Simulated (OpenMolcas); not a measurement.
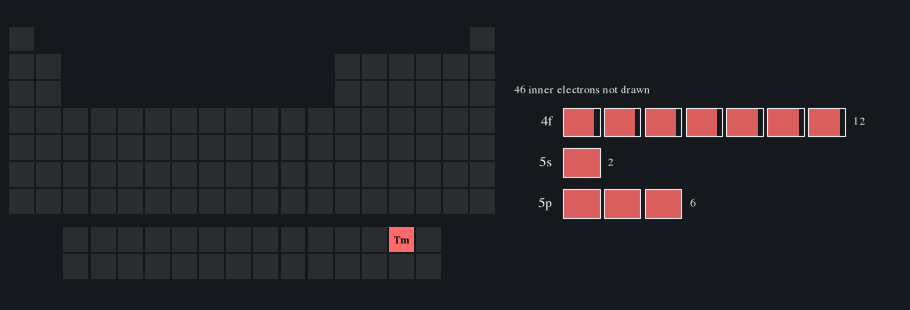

Left, the place of thulium in the periodic table; right, the outer shells of the leading configuration of the lowest level: a box for each of the 2l + 1 orbitals, shaded by the share of the shell that is filled, with the electron count at the right.

# Multiconfigurational calculation: Tm³⁺ (part 1 of 2)

- system: Tm³⁺, among 2 point charges of −1.5 e at 2.65 Å, linear (D∞h), whose field is part of the energies.
- method: state-averaged CASSCF, active space 12 electrons in the shell 4f, basis ANO-RCC-VDZP, DKH2 scalar Hamiltonian, spin-orbit coupling by RASSI with atomic mean-field integrals (OpenMolcas)

### Summary

| quantity | value |
| --- | --- |
| outcome | converged |
| energy of the lowest spin-free term | −13555.17515 hartree |
| energy of the lowest spin-orbit level | −13555.20720 hartree |
| largest spread among components of a term | 0.0 cm⁻¹ |
| hardware | 1 thread of Arm Neoverse N1, 24 GiB of memory available, shared host |
| wall time | 17 s |

### Remarks

Without dynamic correlation the splittings between terms come out too large, often by 20 to 50 %. Caveats: point charges have no covalency.

### The input
```
&GATEWAY
Coord
1

Tm 0.0 0.0 0.0
Basis=ANO-RCC-VDZP
Group=XYZ
NoMove
AngMom=0.0 0.0 0.0
AMFI
XField
1 Angstrom 0
0.000000 0.000000 2.650000 -1.500000
&SEWARD
&RASSCF
FileOrb=start.orb
Symmetry=1
Spin=3
nActEl=12 0 0
Inactive=15 12
Ras2=0 7
CIRoot=21 21 1
SDav=21
CIMx=300
Iter=120 100
PrWF=0.3
OrbListing=Nothing
MaxOrb=0
>>> COPY $Project.JobIph JOB001
&RASSCF
FileOrb=start.orb
Symmetry=1
Spin=1
nActEl=12 0 0
Inactive=15 12
Ras2=0 7
CIRoot=28 28 1
SDav=28
CIMx=300
Iter=120 100
PrWF=0.3
OrbListing=Nothing
MaxOrb=0
CIOnly
>>> COPY $Project.JobIph JOB002
&RASSI
NrOfJobIphs=2 21 27
1 2 3 4 5 6 7 8 9 10 11 12 13 14 15 16 17 18 19 20 21
1 2 3 4 5 6 7 8 9 10 11 12 13 14 15 16 17 18 19 20 21 22 23 24 25 26 27
IphNames
JOB001
JOB002
EJob
SpinOrbit
DIPRint=1.0
SOCoupling=1000.0
Subsets=2
Property=9
'ANGMOM' 1 'ANGMOM' 2 'ANGMOM' 3 'MLTPL  1' 1 'MLTPL  1' 2 'MLTPL  1' 3
'AMFI' 1 'AMFI' 2 'AMFI' 3
SOProperty=3
'ANGMOM' 1 'ANGMOM' 2 'ANGMOM' 3
```

The file start.orb holds starting orbitals from an earlier step. A driver script formed the levels outside the program, from RASSI's spin-orbit matrix and the active-space energies, averaged over the components of each term or state.

Command:
```bash
OMP_NUM_THREADS=1 MOLCAS_MEM=2252 MOLCAS_PROJECT=a pymolcas a.inp > a.log  # once for each step of the input, in one work folder
```

### Log (extracts)
```
--- SEWARD ---
Basis set label: TM.ANO-RCC...7S6P4D2F1G.

      Electronic valence basis set:
      ------------------
      Associated Effective Charge  69.000000 au
      Associated Actual Charge     69.000000 au
      Nuclear Model: Point charge

      Shell  nPrim  nBasis  Cartesian Spherical Contaminant
         s      25       7        X
         p      22       6        X
         d      15       4                 X
         f      11       2                 X
         g       4       1                 X
                  Relativistic Douglas-Kroll-Hess integrals:
                    - DKH order of Hamiltonian: 2
                    - DKH order of Properties : 0
                  Atomic mean-field integrals
--- RASSCF ---
Wave function specifications:
      -----------------------------

      Number of closed shell electrons          54
      Number of electrons in active shells      12
      Max number of holes in RAS1 space          0
      Max nr of electrons in RAS3 space          0
      Number of inactive orbitals               27
      Number of active orbitals                  7
      Number of secondary orbitals              34
      Spin quantum number                      1.0
      State symmetry                             1
Orbital specifications:
      -----------------------

      Symmetry species                           1   2
                                                ag  au
      Frozen orbitals                            0   0
      Inactive orbitals                         15  12
      Active orbitals                            0   7
      RAS1 orbitals                              0   0
      RAS2 orbitals                              0   7
      RAS3 orbitals                              0   0
      Secondary orbitals                        21  13
      Deleted orbitals                           0   0
      Number of basis functions                 36  32
      Number of CSFs                            21
      Number of root(s) required                21
      Iter CI   SX   CI       RASSCF       Energy    max ROT     max BLB   max BLB  Level Ln srch  Step   QN
          iter iter root      energy       change     param      element    value   shift minimum  type update
 Nr of preliminary CI iterations:   1
      Total energies have been shifted. Add               -13000.00 au
        1   1    7    0  -554.96724534    0.00E+00  -6.55E-02   16  29 2  4.39E-01*  0.05   0.00    SX    NO
        2   1    9    0  -554.99846569   -3.12E-02* -7.29E-02   19  32 2 -4.34E-01*  0.00   0.00    SX    NO
        3   1    7    0  -554.96439302    3.41E-02*  7.47E-02   16  29 2  5.00E-01*  0.04   0.00    SX    NO
        4   1    9    0  -554.96930241   -4.91E-03*  7.82E-02   19  32 2 -4.70E-01*  0.00   0.00    SX    NO
        5   1    7    0  -554.93507703    3.42E-02* -2.44E-02   13  26 2  5.43E-01*  0.05   0.48    LS   YES
        6   1    8    0  -555.10416357   -1.69E-01* -2.95E-02   13  26 2  2.14E-01*  0.00   1.66    SX   YES
        7   1    8    0  -555.11538318   -1.12E-02*  2.49E-02   19  32 2 -1.67E-01*  0.00   0.55    SX   YES
        8   1    8    0  -555.11910504   -3.72E-03*  2.26E-02   19  32 2  1.54E-01*  0.00   0.53    SX   YES
        9   1    8    0  -555.12203763   -2.93E-03* -2.10E-02   19  32 2 -1.38E-01*  0.00   0.52    SX   YES
       10   1    8    0  -555.12314218   -1.10E-03*  2.01E-02   13  26 2  1.34E-01*  0.00   0.51    SX   YES
       11   1    8    0  -555.12447048   -1.33E-03*  1.93E-02   13  26 2 -1.25E-01*  0.00   0.51    SX   YES
       12   1    8    0  -555.12485763   -3.87E-04*  1.88E-02   19  32 2  1.24E-01*  0.00   0.51    SX   YES
       13   1    8    0  -555.12562099   -7.63E-04*  1.84E-02   19  32 2 -1.18E-01*  0.00   0.51    SX   YES
       14   1    8    0  -555.12572288   -1.02E-04* -1.81E-02   19  32 2  1.19E-01*  0.00   0.50    SX   YES
       15   1    8    0  -555.12623194   -5.09E-04*  1.79E-02   19  32 2 -1.15E-01*  0.00   0.51    SX   YES
       16   1    8    0  -555.12619787    3.41E-05*  1.28E-02   19  32 2  1.16E-01*  0.00   0.50    SX   YES
       17   1    8    0  -555.13389684   -7.70E-03* -3.87E-03   13  26 2 -4.97E-02*  0.00   0.70    QN   YES
       18   1    5    0  -555.13565999   -1.76E-03*  3.00E-05   11  24 2  1.75E-04*  0.00   1.00    QN   YES
       19   1    4    0  -555.13566002   -3.66E-08*  4.30E-06   10  23 2  2.29E-05   0.00   1.15    QN   YES
       20   1    3    0  -555.13566002   -6.77E-10   7.07E-07   16  25 2  6.93E-07   0.00   1.01    QN   YES
      Convergence after 20 iterations
       21   1    3    0  -555.13566002    5.46E-12   7.07E-07   16  25 2  1.39E-07   0.00   1.01    QN   YES
      Natural orbitals and occupation numbers for root  1
      sym 2:   1.988437   1.681892   1.329671   2.000000   1.329671   1.681892   1.988437
      Natural orbitals and occupation numbers for root  2
      sym 2:   1.982128   1.643284   1.374588   1.374588   1.643284   1.982128   2.000000
      Natural orbitals and occupation numbers for root  3
      sym 2:   2.000000   1.643284   1.374588   1.374588   1.643284   1.982128   1.982128
::    RASSCF root number  1 Total energy: -13555.17514828
::    RASSCF root number  2 Total energy: -13555.17488457
::    RASSCF root number  3 Total energy: -13555.17488457
::    RASSCF root number  4 Total energy: -13555.17402540
::    RASSCF root number  5 Total energy: -13555.17402540
::    RASSCF root number  6 Total energy: -13555.17244065
::    RASSCF root number  7 Total energy: -13555.17244065
::    RASSCF root number  8 Total energy: -13555.17005035
::    RASSCF root number  9 Total energy: -13555.17005035
::    RASSCF root number 10 Total energy: -13555.16685403
::    RASSCF root number 11 Total energy: -13555.16685403
::    RASSCF root number 12 Total energy: -13555.13743246
::    RASSCF root number 13 Total energy: -13555.13743246
::    RASSCF root number 14 Total energy: -13555.13556156
::    RASSCF root number 15 Total energy: -13555.13556156
::    RASSCF root number 16 Total energy: -13555.13443236
::    RASSCF root number 17 Total energy: -13555.13443236
::    RASSCF root number 18 Total energy: -13555.13396104
::    RASSCF root number 19 Total energy: -13555.00555177
::    RASSCF root number 20 Total energy: -13555.00555177
::    RASSCF root number 21 Total energy: -13554.99728486
--- RASSCF ---
Wave function specifications:
      -----------------------------

      Number of closed shell electrons          54
      Number of electrons in active shells      12
      Max number of holes in RAS1 space          0
      Max nr of electrons in RAS3 space          0
      Number of inactive orbitals               27
      Number of active orbitals                  7
      Number of secondary orbitals              34
      Spin quantum number                      0.0
      State symmetry                             1
Orbital specifications:
      -----------------------

      Symmetry species                           1   2
                                                ag  au
      Frozen orbitals                            0   0
      Inactive orbitals                         15  12
      Active orbitals                            0   7
      RAS1 orbitals                              0   0
      RAS2 orbitals                              0   7
      RAS3 orbitals                              0   0
      Secondary orbitals                        21  13
      Deleted orbitals                           0   0
      Number of basis functions                 36  32
      Number of CSFs                            28
      Number of root(s) required                28
      Iter CI   SX   CI       RASSCF       Energy    max ROT     max BLB   max BLB  Level Ln srch  Step   QN
          iter iter root      energy       change     param      element    value   shift minimum  type update
 Nr of preliminary CI iterations:   1
        1   1    0    0-13555.05066115    0.00E+00   0.00E+00   13  26 2 -8.03E-03*  0.00   0.00    SX    NO
      Natural orbitals and occupation numbers for root  1
      sym 2:   1.906987   1.465476   1.984805   1.375470   1.984805   1.375470   1.906987
      Natural orbitals and occupation numbers for root  2
      sym 2:   2.000000   1.608472   1.461107   1.930421   1.608472   1.461107   1.930421
      Natural orbitals and occupation numbers for root  3
      sym 2:   1.930421   1.461107   1.608472   1.930421   2.000000   1.461107   1.608472
::    RASSCF root number  1 Total energy: -13555.13127702
::    RASSCF root number  2 Total energy: -13555.13124385
::    RASSCF root number  3 Total energy: -13555.13124385
::    RASSCF root number  4 Total energy: -13555.13117680
::    RASSCF root number  5 Total energy: -13555.13117680
::    RASSCF root number  6 Total energy: -13555.13094064
::    RASSCF root number  7 Total energy: -13555.13094064
::    RASSCF root number  8 Total energy: -13555.12978543
::    RASSCF root number  9 Total energy: -13555.12978543
::    RASSCF root number 10 Total energy: -13555.04753074
::    RASSCF root number 11 Total energy: -13555.04753074
::    RASSCF root number 12 Total energy: -13555.04237554
::    RASSCF root number 13 Total energy: -13555.04237554
::    RASSCF root number 14 Total energy: -13555.04129115
::    RASSCF root number 15 Total energy: -13555.02329433
::    RASSCF root number 16 Total energy: -13555.02282810
::    RASSCF root number 17 Total energy: -13555.02282810
::    RASSCF root number 18 Total energy: -13555.02144583
::    RASSCF root number 19 Total energy: -13555.02144583
::    RASSCF root number 20 Total energy: -13555.01920241
::    RASSCF root number 21 Total energy: -13555.01920241
::    RASSCF root number 22 Total energy: -13555.01618934
::    RASSCF root number 23 Total energy: -13555.01618934
::    RASSCF root number 24 Total energy: -13555.01252391
::    RASSCF root number 25 Total energy: -13555.01252391
::    RASSCF root number 26 Total energy: -13555.00832283
::    RASSCF root number 27 Total energy: -13555.00832283
::    RASSCF root number 28 Total energy: -13554.79551890
```

(Continued in part 2.)
